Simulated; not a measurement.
Single-point calculation, with input and output: C3H7Cu

- system: C3H7Cu (Cu(C2H4)Me)
- method: RKS PBE-QIDH (frozen core with 3s3p of Cu, Zn)/def2-TZVP

The geometry comes from this level: PBE-D4/def2-SVP.

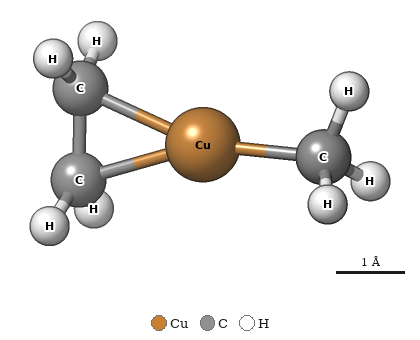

Fig. 1: The structure (ball-and-stick view, seen at a tilt). Sticks mark near contacts.

The input:
```yaml
crystal:
  periodic: [false, false, false]
  atoms:
    - {symbol: Cu, position_ang: [0.006525, 0.014002, -0.296060]}
    - {symbol: C, position_ang: [0.295520, 0.600028, 1.686845]}
    - {symbol: C, position_ang: [-0.312663, -0.637544, 1.652261]}
    - {symbol: H, position_ang: [1.388901, 0.700856, 1.795739]}
    - {symbol: H, position_ang: [-0.292660, 1.527187, 1.796080]}
    - {symbol: H, position_ang: [-1.408028, -0.742210, 1.734796]}
    - {symbol: H, position_ang: [0.273730, -1.568668, 1.734481]}
    - {symbol: C, position_ang: [0.006780, 0.018036, -2.219129]}
    - {symbol: H, position_ang: [-1.021594, 0.018847, -2.640858]}
    - {symbol: H, position_ang: [0.545109, -0.858953, -2.639535]}
    - {symbol: H, position_ang: [0.518380, 0.928419, -2.604639]}
basis:
  gaussian: {orbitals: def2-TZVP, initial_orbitals: start.molden}
hamiltonian: {xc: {name: PBE-QIDH}}
correlation: {frozen_orbitals: {C: 1, Cu: 9, H: 0}}
scf: {omitted_lower_state_checks: [starts]}
```

Command:
```bash
dft run in.yaml --threads 4 --pin off --events-out ev --progress --plain --max-ram 3916MiB
```

The program's output:
```
Functional definition: PBE-QIDH
  name "PBE-QIDH"
  cite "Brémond, Sancho-García, Pérez-Jiménez & Adamo, J. Chem. Phys. 141, 031101 (2014) doi:10.1063/1.4890314"
  cite "Perdew, Burke & Ernzerhof, Phys. Rev. Lett. 77, 3865 (1996) doi:10.1103/PhysRevLett.77.3865"
  parameter a = 3^(-1/3)
  parameter c = 1/3
  exchange = (1 - a)*pbe_x + a*exact_x
  correlation = (1 - c)*pbe_c + c*(mp2_os + mp2_ss)
these checks for a lower state are left out or cut short: starts
1408 factors; integrals over basis functions are off by at most 1.3e-3 eV
mean field evaluation 1: about -47836.6562 eV, gradient 1.7e1 eV
mean field evaluation 2: about -47837.0625 eV, gradient 8.5e-1 eV
mean field evaluation 4: about -47837.3100 eV, gradient 2.9e-2 eV
mean field evaluation 8: about -47837.3100 eV, gradient 1.5e-6 eV
mean field -47837.31001473 eV, -1757.9887177478 hartree, gradient 2.2e-6 eV, S^2 0.000000; 0 other end points of the search recorded, 0 dependent functions left out
12 core orbitals not correlated: weight in the atoms' cores, before any rotation towards them, 1.000 or more for the frozen orbitals, at most 0.000 for the correlated occupied ones
reference -47837.31003087 eV, -1757.9887183413 hartree; 15, 15 occupied and 153, 153 virtual orbitals, 1408 factors
second order -30.93646317 eV of doubles, -0.00000000 eV of singles
Total energy: -47847.62218526 eV, -1758.3676830252 hartree
Checks for a lower state left out: starts
```

Results in brief:

```json
{"quantity": "outcome", "value": "converged"}
{"quantity": "total energy", "value": "−47847.6222 eV"}
{"quantity": "mean-field energy", "value": "−47837.3100 eV"}
{"quantity": "SCF solution under orbital rotations", "value": "stable"}
{"quantity": "hardware", "value": "4 threads of Arm Neoverse V1, 95 GiB of memory available, shared host"}
{"quantity": "wall time", "value": "6 s (CPU time 19 s)"}
{"quantity": "peak memory", "value": "0.42 GiB"}
```
